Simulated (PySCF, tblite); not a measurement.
# SF₆: changes of charge

Wanted: changes of charge for SF₆ (`F[S@OH5](F)(F)(F)(F)F`).

Programs: tblite 0.8.0 and PySCF 2.14.0, with routines of our own; each step states its level. All values are computed. Atoms count from 0.

**What is known from experiment.**

The fluorine K-edge absorption of SF₆ gas was measured by photoion yield, with the photon energy calibrated against the Kγ line of helium-like oxygen. The first resonance, a₁g, lies at 688.448 ± 0.06 eV [1]. Earlier measurements tabulated with it fall within about 0.6 eV on either side [1]. Further peaks follow at 692.082, 694.217 and 696.296 eV, each ± 0.06 eV [1], and a t₂g resonance at 699.446 eV [3]. The middle three are blends, so each maximum is better compared with a simulated band than with a single transition. The accompanying TDDFT spectrum was shifted to match the first resonance [3], and therefore does not test its absolute energy.

For F 1s ionisation, an earlier XPS value of 694.6 eV is quoted beside an edge energy about 2.4 eV higher from the calibrated work [1]. The XPS value is the closer to the usual figure of about 695 eV. If it holds, the 696.296 eV peak lies above the threshold.

Hard X-ray photoelectron spectra of the gas show states with two 1s holes and one electron promoted to an empty valence orbital. Relative to the neutral ground state, the fluorine peaks lie near 1478.5 and 1485.0 eV, and the sulphur peak near 5168.5 eV with a shoulder near 5171.0 eV, all ± 0.7 eV [4]. Relativity raises the sulphur energies appreciably, so a calculation must include it.

Potassium-ion energy loss in K + SF₆ collisions gives vertical electron affinities of −2.77 ± 0.14 and −6.33 ± 0.10 eV from fitted peaks [2]. The second is related to a dissociative attachment resonance near 5.4 eV that yields F⁻, a mismatch of 0.9 eV being considered acceptable [2].

A weak feature at lower energy loss gives 0.95 ± 0.11 eV, attributed to intact SF₆⁻ and found to agree with earlier adiabatic affinities [2]. Its reading as a vertical affinity is doubtful, because the S–F bonds lengthen markedly on attachment. An earlier adiabatic value of 0.32 ± 0.15 eV at 0 K, also quoted there [2], is far below the usual value of about 1.0 eV.

Sources

[1] "A new benchmark of soft X-ray transition energies of Ne, CO2, and SF6: paving a pathway towards ppm accuracy" (2022, doi:10.1140/epjd/s10053-022-00355-0)
[2] "SF6 Negative Ion Formation in Charge Transfer Experiments" (2024, doi:10.3390/molecules29174118)
[3] "A new benchmark of soft X-ray transition energies of Ne, CO$_2$, and SF$_6$: paving a pathway towards ppm accuracy" (2022, arXiv:2203.03725)
[4] "Cationic double K-hole pre-edge states of CS2 and SF6" (2017, doi:10.1038/s41598-017-13607-6)

The runs below aren't set against these values.

## Step 1: The starting structure

7 atoms, charge 0, multiplicity 1; geometry from: start built from the parent or by distance geometry.

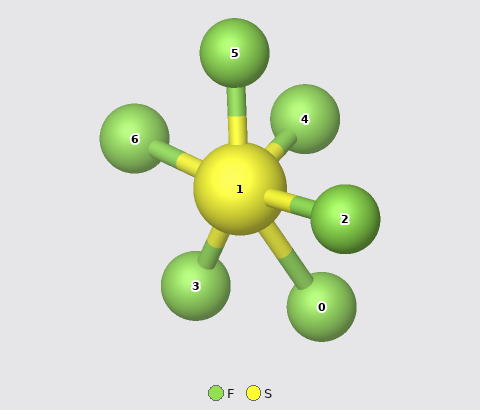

The starting geometry (fluorine green, sulfur yellow).

## Step 2: Relaxing the molecule with GFN2-xTB

Job settings and geometry (Å):

```
{"job": {"kind": "relax", "xc": "GFN2-xTB", "basis": "xTB"}, "charge": 0, "multiplicity": 1}
F     -0.062300    -1.187200    -0.850800
S      0.299400    -0.010800     0.413600
F      1.862300    -0.141500    -0.124500
F     -0.682300    -1.127900     0.341800
F     -0.401700     0.748000    -0.558500
F      0.351400     1.409000     0.686600
F     -1.360200     0.320200     0.937200
```

Command:

```
> OMP_NUM_THREADS=1 python redox_run.py task.json out
```

One launch serves the whole session: the jobs run in the order shown.

Standard output:

```text
step      E/eV     max force
  0    -847.08816   19.316
  1    -856.03570    6.877
  2    -857.85584    3.183
  3    -858.93650    2.115
  4    -859.30725    1.715
  5    -859.55080    1.773
  6    -859.89930    2.463
  7    -860.26992    2.431
  8    -860.75845    2.396
  9    -861.16648    3.758
 10    -861.46301    1.953
 11    -861.72634    2.404
 12    -861.86575    1.928
 13    -862.09505    1.514
 14    -862.30596    1.512
 15    -862.44819    1.322
 16    -862.59978    1.774
 17    -862.67649    1.333
 18    -862.76678    1.068
 19    -862.80830    0.962
 20    -863.11813    1.881
 21    -863.30515    3.590
 22    -863.50695    3.158
 23    -863.87666    1.549
 24    -863.95282    0.901
 25    -863.99558    0.692
 26    -864.04745    0.896
 27    -864.08207    0.434
 28    -864.09062    0.322
 29    -864.09635    0.224
 30    -864.09993    0.190
 31    -864.10225    0.113
 32    -864.10271    0.050
 33    -864.10288    0.031
 34    -864.10296    0.020
 35    -864.10300    0.014
 36    -864.10301    0.008
```

Along the way: (not every step is listed)

```csv
step,energy from step 0 (eV),largest force (eV/Å)
0,0.0000,19.3161
1,-8.9475,6.8770
2,-10.7677,3.1831
3,-11.8483,2.1152
4,-12.2191,1.7152
5,-12.4626,1.7726
6,-12.8111,2.4627
7,-13.1818,2.4314
8,-13.6703,2.3956
10,-14.3749,1.9535
12,-14.7776,1.9282
14,-15.2178,1.5125
16,-15.5116,1.7743
18,-15.6786,1.0680
20,-16.0300,1.8806
22,-16.4188,3.1583
24,-16.8647,0.9006
26,-16.9593,0.8962
28,-17.0025,0.3216
30,-17.0118,0.1903
31,-17.0141,0.1132
32,-17.0145,0.0503
33,-17.0147,0.0306
34,-17.0148,0.0201
35,-17.0148,0.0141
36,-17.0149,0.0083
```

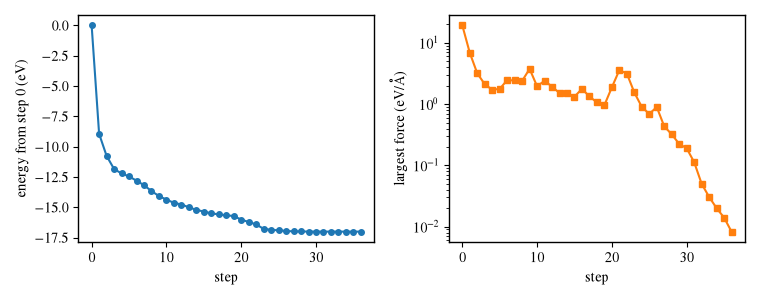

Energy and force, step by step.

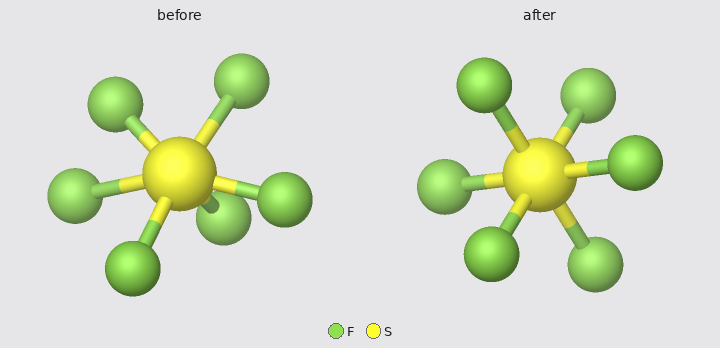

The geometry before (left) and after (right).

Distances of close pairs at the start and the end, largest changes first:

```csv
bond,before (Å),after (Å),change (Å)
F0–F3,1.345,2.249,+0.903
S1–F6,1.771,1.590,-0.181
F0–S1,1.764,1.590,-0.174
S1–F4,1.419,1.590,+0.172
S1–F5,1.447,1.591,+0.144
S1–F3,1.489,1.590,+0.102
S1–F2,1.658,1.590,-0.068
```

The next job starts from the end point, and lists it.

## Step 3: Infrared spectrum with GFN2-xTB

Job settings and geometry (Å):

```
{"job": {"kind": "ir", "xc": "GFN2-xTB", "basis": "xTB"}, "charge": 0, "multiplicity": 1}
F     -0.386981    -1.109184    -0.949217
S      0.001018     0.001359     0.120814
F      1.541434    -0.223085    -0.204830
F      0.077879    -1.114920     1.251110
F     -0.075128     1.117418    -1.009692
F      0.387962     1.112677     1.190987
F     -1.539516     0.225544     0.446265
```

Standard output:

```text
mode    cm-1     km/mol
  1     254.6      0.00
  2     254.9      0.00
  3     255.0      0.00
  4     388.9      0.00
  5     388.9      0.00
  6     389.0      0.00
  7     452.6    120.60
  8     452.7    120.57
  9     452.9    120.64
 10     535.3      0.00
 11     575.7      0.00
 12     575.8      0.00
 13     824.0    675.17
 14     824.1    675.09
 15     824.1    675.11
ZPE 44.551  H(298)-E 64.829  G(298)-E -28.046 kJ/mol  S 311.50 J/(mol K)
```

The strongest bands and the atoms that carry them (share of the mass-weighted mode):

```csv
cm⁻¹,km/mol,atoms
453,120.6,"S1 16 %, F5 15 %, F0 15 %, F4 14 %"
453,120.6,"S1 16 %, F2 16 %, F6 16 %, F4 14 %"
453,120.6,"S1 16 %, F5 15 %, F0 15 %, F6 14 %"
824,675.2,"S1 62 %, F4 13 %, F3 13 %"
824,675.1,"S1 62 %, F2 14 %, F6 14 %"
824,675.1,S1 62 %
```

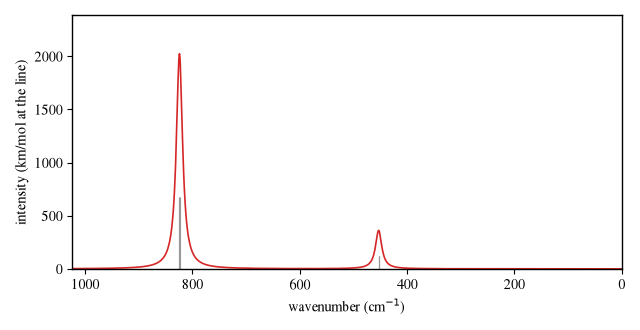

The infrared spectrum from these modes, unscaled. Lines are broadened to a width of 14 cm⁻¹ (Lorentzian).

## Step 4: Optimising the geometry at PBE0-D3(BJ)/ma-def2-SVP

Settings changed since step 3:

```diff
@@ -1,2 +1,2 @@
-{"job": {"kind": "ir", "xc": "GFN2-xTB", "basis": "xTB"}, "charge": 0, "multiplicity": 1}
+{"job": {"xc": "PBE0", "basis": "ma-def2-SVP", "d3": "d3bj", "grid": 1, "kind": "geom"}, "charge": 0, "multiplicity": 1}
 F     -0.386981    -1.109184    -0.949217
```

Standard output:

```text
step   0  E = -995.87141587  max force = 0.000970
step   1  E = -995.87145637  max force = 0.001329
step   2  E = -995.87147045  max force = 0.006120
step   3  E = -995.87169654  max force = 0.002962
step   4  E = -995.87168935  max force = 0.002440
step   5  E = -995.87174762  max force = 0.001053
step   6  E = -995.87175883  max force = 0.000254
optimisation converged
```

Run time: 66 s. Hardware: 1 thread of Arm Neoverse N1, shared host.

Step by step:

```csv
step,energy from step 0 (eV),largest force component (eV/Å)
0,0.0000,0.0499
1,-0.0011,0.0683
2,-0.0015,0.3147
3,-0.0076,0.1523
4,-0.0074,0.1255
5,-0.0090,0.0541
6,-0.0093,0.0131
```

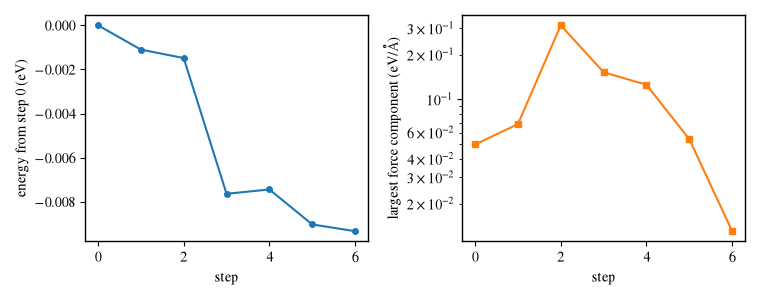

Energy and force, step by step.

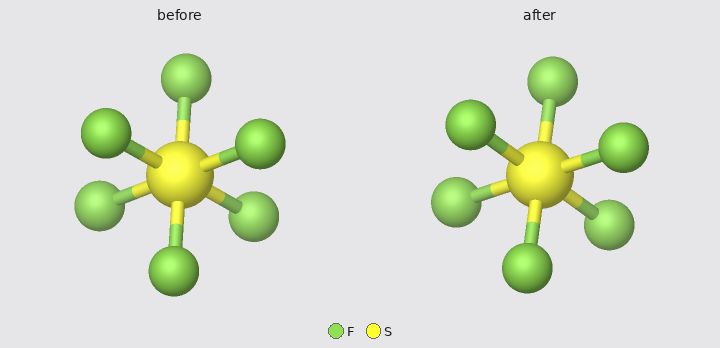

The geometry before (left) and after (right).

Distances of close pairs at the start and the end, largest changes first:

```csv
bond,before (Å),after (Å),change (Å)
S1–F5,1.591,1.589,-0.002
S1–F4,1.590,1.589,-0.001
S1–F3,1.590,1.589,-0.001
F0–S1,1.590,1.589,-0.001
S1–F6,1.590,1.589,-0.001
S1–F2,1.590,1.589,-0.001
```

The final coordinates are the input of the step that follows.

```csv
at the end point,value
point group (found at 0.08 Å tolerance),Oh
"rotational constants (GHz, main isotopes)","2.636, 2.634, 2.632"
dipole moment (D),0.00
```

## Step 5: Harmonic vibrations (SF₆): PBE0-D3(BJ)/ma-def2-SVP

Job settings and geometry (Å):

```
{"job": {"xc": "PBE0", "basis": "ma-def2-SVP", "d3": "d3bj", "grid": 2, "kind": "hessian"}, "charge": 0, "multiplicity": 1}
F     -0.270158    -1.136571    -0.954282
S      0.001003     0.001436     0.120808
F      1.559284    -0.087082    -0.178920
F      0.157702    -1.103848     1.251669
F     -0.155668     1.106510    -1.010089
F      0.271728     1.139505     1.195824
F     -1.557223     0.089859     0.420427
```

Standard output:

```text
coarse grid: 8144 points
cycle   1  E = -995.4869895426  dE =  1.802e+00  |g| = 1.242e+00  |ddm| = 3.215e+00
cycle   2  E = -995.1722310035  dE =  3.148e-01  |g| = 1.910e+00  |ddm| = 2.952e+00
cycle   3  E = -995.7633874824  dE = -5.912e-01  |g| = 3.756e-02  |ddm| = 1.768e+00
cycle   4  E = -995.7635404058  dE = -1.529e-04  |g| = 2.389e-02  |ddm| = 6.226e-02
cycle   5  E = -995.7636308224  dE = -9.042e-05  |g| = 8.920e-04  |ddm| = 1.765e-02
cycle   6  E = -995.7636308312  dE = -8.876e-09  |g| = 9.174e-04  |ddm| = 1.600e-03
final grid: 81376 points
cycle   7  E = -995.8715951110  dE = -1.897e-05  |g| = 2.368e-03  |ddm| = 2.653e-02
cycle   8  E = -995.8715949889  dE =  1.221e-07  |g| = 2.441e-03  |ddm| = 4.419e-03
cycle   9  E = -995.8715960005  dE = -1.012e-06  |g| = 5.462e-04  |ddm| = 2.733e-03
cycle  10  E = -995.8715960446  dE = -4.405e-08  |g| = 1.002e-04  |ddm| = 3.630e-04
cycle  11  E = -995.8715960457  dE = -1.110e-09  |g| = 6.520e-05  |ddm| = 1.217e-04
cycle  12  E = -995.8715960463  dE = -6.771e-10  |g| = 2.706e-06  |ddm| = 4.489e-05
cycle  13  E = -995.8715960463  dE = -1.819e-12  |g| = 3.958e-07  |ddm| = 2.757e-06
converged SCF energy = -995.8715960463

mode    cm-1
  1     336.8
  2     337.5
  3     338.0
  4     500.2
  5     500.5
  6     500.6
  7     593.1
  8     593.6
  9     594.1
 10     653.5
 11     654.0
 12     755.5
 13     983.1
 14     984.0
 15     984.4
ZPE 55.678  H(298)-E 72.850  G(298)-E -14.650 kJ/mol  S 293.48 J/(mol K)
```

Wall time 5 min (1 thread of Arm Neoverse N1, shared host); peak memory 1.8 GiB.

Zero-point energy 55.68 kJ/mol (xTB gave 44.55).

## Step 6: Single point (SF6): wB97X-D3(BJ)/ma-def2-TZVP

Geometry: PBE0-D3(BJ)/ma-def2-SVP.

Settings changed since step 5:

```diff
@@ -1,2 +1,2 @@
-{"job": {"xc": "PBE0", "basis": "ma-def2-SVP", "d3": "d3bj", "grid": 2, "kind": "hessian"}, "charge": 0, "multiplicity": 1}
+{"job": {"kind": "sp", "xc": "wB97X", "basis": "ma-def2-TZVP", "d3": "d3bj", "grid": 2}, "charge": 0, "multiplicity": 1}
 F     -0.270158    -1.136571    -0.954282
```

Standard output:

```text
coarse grid: 8144 points
cycle   1  E = -997.1322731785  dE =  1.906e+00  |g| = 1.461e+00  |ddm| = 2.346e+00
cycle   2  E = -997.0249281243  dE =  1.073e-01  |g| = 1.844e+00  |ddm| = 1.972e+00
cycle   3  E = -997.4877718218  dE = -4.628e-01  |g| = 4.934e-02  |ddm| = 1.118e+00
cycle   4  E = -997.4881827506  dE = -4.109e-04  |g| = 2.025e-02  |ddm| = 6.793e-02
cycle   5  E = -997.4882463261  dE = -6.358e-05  |g| = 2.767e-03  |ddm| = 1.567e-02
cycle   6  E = -997.4882490407  dE = -2.715e-06  |g| = 6.655e-04  |ddm| = 6.225e-03
final grid: 81376 points
cycle   7  E = -997.5139943123  dE = -6.979e-05  |g| = 1.256e-02  |ddm| = 3.059e-02
cycle   8  E = -997.5139916635  dE =  2.649e-06  |g| = 1.291e-02  |ddm| = 9.959e-03
cycle   9  E = -997.5140126125  dE = -2.095e-05  |g| = 7.174e-04  |ddm| = 6.173e-03
cycle  10  E = -997.5140126872  dE = -7.466e-08  |g| = 1.358e-04  |ddm| = 5.454e-04
cycle  11  E = -997.5140126906  dE = -3.386e-09  |g| = 2.573e-05  |ddm| = 1.396e-04
converged SCF energy = -997.5140126906
```

Run time: 24 s. Hardware: 1 thread of Arm Neoverse N1, shared host; peak memory 1 GiB.

## Step 7: Single point (SF₆+ (doublet)): wB97X-D3(BJ)/ma-def2-TZVP

Geometry: PBE0-D3(BJ)/ma-def2-SVP, that of another charge or spin state.

Settings changed since step 6:

```diff
@@ -1,2 +1,2 @@
-{"job": {"kind": "sp", "xc": "wB97X", "basis": "ma-def2-TZVP", "d3": "d3bj", "grid": 2}, "charge": 0, "multiplicity": 1}
+{"job": {"kind": "sp", "xc": "wB97X", "basis": "ma-def2-TZVP", "d3": "d3bj", "grid": 2}, "charge": 1, "multiplicity": 2}
 F     -0.270158    -1.136571    -0.954282
```

Standard output:

```text
final grid: 81376 points
cycle   1  E = -996.9138020976  dE = -1.617e-02  |g| = 3.443e-01  |ddm| = 3.667e-01
cycle   2  E = -996.9084270387  dE =  5.375e-03  |g| = 3.685e-01  |ddm| = 2.909e-01
cycle   3  E = -996.9433532939  dE = -3.493e-02  |g| = 3.221e-02  |ddm| = 1.614e-01
cycle   4  E = -996.9436258842  dE = -2.726e-04  |g| = 4.924e-03  |ddm| = 1.691e-02
cycle   5  E = -996.9436359219  dE = -1.004e-05  |g| = 3.607e-03  |ddm| = 5.399e-03
cycle   6  E = -996.9436409190  dE = -4.997e-06  |g| = 5.040e-04  |ddm| = 2.714e-03
cycle   7  E = -996.9436413854  dE = -4.665e-07  |g| = 2.401e-04  |ddm| = 1.036e-03
cycle   8  E = -996.9436415339  dE = -1.485e-07  |g| = 2.367e-04  |ddm| = 4.856e-04
cycle   9  E = -996.9436416658  dE = -1.320e-07  |g| = 1.452e-04  |ddm| = 4.056e-04
cycle  10  E = -996.9436418502  dE = -1.844e-07  |g| = 1.414e-04  |ddm| = 5.927e-04
cycle  11  E = -996.9436419288  dE = -7.858e-08  |g| = 1.415e-04  |ddm| = 2.487e-04
cycle  12  E = -996.9436419278  dE =  9.998e-10  |g| = 1.416e-04  |ddm| = 3.653e-06
cycle  13  E = -996.9436419346  dE = -6.819e-09  |g| = 1.418e-04  |ddm| = 2.162e-05
cycle  14  E = -996.9436419038  dE =  3.085e-08  |g| = 1.416e-04  |ddm| = 9.725e-05
cycle  15  E = -996.9436417007  dE =  2.031e-07  |g| = 1.378e-04  |ddm| = 6.530e-04
cycle  16  E = -996.9436400203  dE =  1.680e-06  |g| = 9.989e-05  |ddm| = 6.520e-03
cycle  17  E = -996.9436385785  dE =  1.442e-06  |g| = 1.030e-04  |ddm| = 1.218e-02
cycle  18  E = -996.9436385778  dE =  7.265e-10  |g| = 4.545e-05  |ddm| = 1.762e-04
converged SCF energy = -996.9436385778
```

It took 72 s on 1 thread of Arm Neoverse N1, shared host; peak memory 1.2 GiB.

## Step 8: Geometry optimisation with GFN2-xTB

This step treats SF₆+ (doublet), labelled `F[S@OH11](F)(F)(F)(F)[F+]` (the label fixes atoms and charge, not where charge and spin sit).

Job settings and geometry (Å):

```
{"job": {"kind": "relax", "xc": "GFN2-xTB", "basis": "xTB"}, "charge": 1, "multiplicity": 2}
F     -0.253900    -1.142700    -0.959600
S     -0.009700     0.010100     0.097800
F      1.576700    -0.094700    -0.175700
F      0.155200    -1.089200     1.231100
F     -0.158900     1.102700    -0.998800
F      0.260700     1.137800     1.187000
F     -1.556800     0.095700     0.409400
```

Standard output:

```text
step      E/eV     max force
  0    -844.60602    0.759
  1    -844.62918    0.528
  2    -844.65567    0.115
  3    -844.65633    0.061
  4    -844.65661    0.058
  5    -844.65704    0.044
  6    -844.65725    0.032
  7    -844.65732    0.024
  8    -844.65734    0.020
  9    -844.65736    0.013
 10    -844.65738    0.009
```

Relaxation path:

```csv
step,energy from step 0 (eV),largest force (eV/Å)
0,0.0000,0.7589
1,-0.0232,0.5280
2,-0.0497,0.1152
3,-0.0503,0.0613
4,-0.0506,0.0578
5,-0.0510,0.0437
6,-0.0512,0.0316
7,-0.0513,0.0241
8,-0.0513,0.0197
9,-0.0513,0.0128
10,-0.0514,0.0087
```

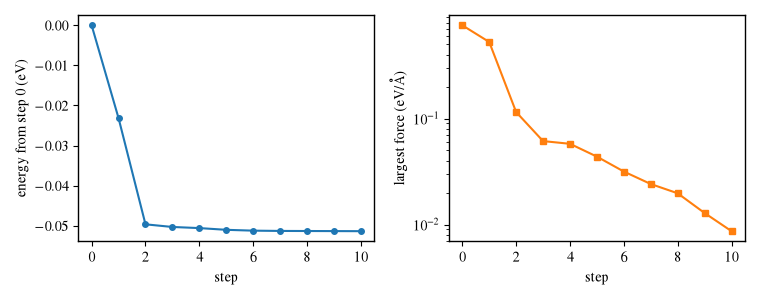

Energy and largest force along the relaxation.

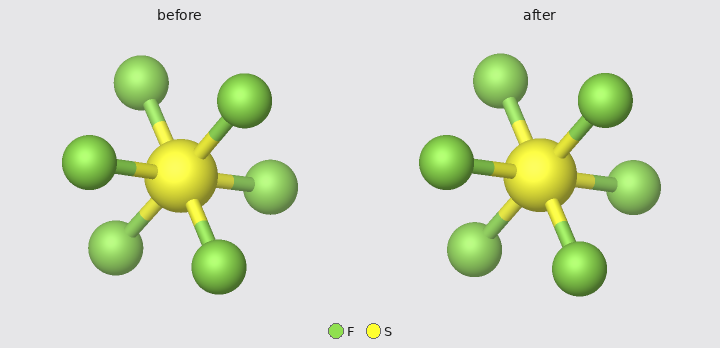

The geometry before (left) and after (right).

Close pairs (by a distance rule), those that changed most:

```csv
bond,before (Å),after (Å),change (Å)
S1–F4,1.555,1.613,+0.057
S1–F6,1.580,1.612,+0.032
F0–S1,1.583,1.612,+0.029
S1–F3,1.587,1.615,+0.027
S1–F5,1.591,1.614,+0.023
S1–F2,1.613,1.614,+0.000
```

The final coordinates are the input of the step that follows.

## Step 9: Harmonic vibrations with GFN2-xTB

Job settings and geometry (Å):

```
{"job": {"kind": "ir", "xc": "GFN2-xTB", "basis": "xTB"}, "charge": 1, "multiplicity": 2}
F     -0.264765    -1.153436    -0.980024
S      0.000782     0.003200     0.111347
F      1.584788    -0.084099    -0.183201
F      0.155166    -1.118356     1.262721
F     -0.153159     1.125813    -1.035914
F      0.271617     1.158252     1.205726
F     -1.581094     0.088244     0.410625
```

Standard output:

```text
mode    cm-1     km/mol
  1     152.5      0.00
  2     153.1      0.00
  3     153.5      0.00
  4     188.4      3.68
  5     189.9      3.86
  6     191.2      4.05
  7     305.2      0.02
  8     305.4      0.01
  9     305.9      0.01
 10     330.0      0.02
 11     330.8      0.02
 12     485.0      1.55
 13     486.1     32.78
 14     487.0     31.47
 15     487.4     33.01
ZPE 27.224  H(298)-E 54.439  G(298)-E -54.408 kJ/mol  S 365.08 J/(mol K)
```

The strongest bands and the atoms that carry them (share of the mass-weighted mode):

```csv
cm⁻¹,km/mol,atoms
188,3.7,S1 69 %
190,3.9,S1 69 %
191,4.0,S1 69 %
485,1.6,"F5 25 %, F3 21 %, F2 21 %, F6 12 %"
486,32.8,"F4 37 %, F3 31 %"
487,31.5,"F0 43 %, F5 24 %, F4 10 %"
487,33.0,"F6 41 %, F2 32 %"
```

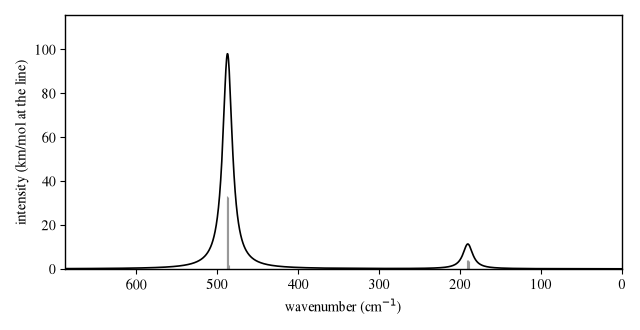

The infrared spectrum from these modes, unscaled. Lines are broadened to a width of 14 cm⁻¹ (Lorentzian).

[end of part 1 of 3]
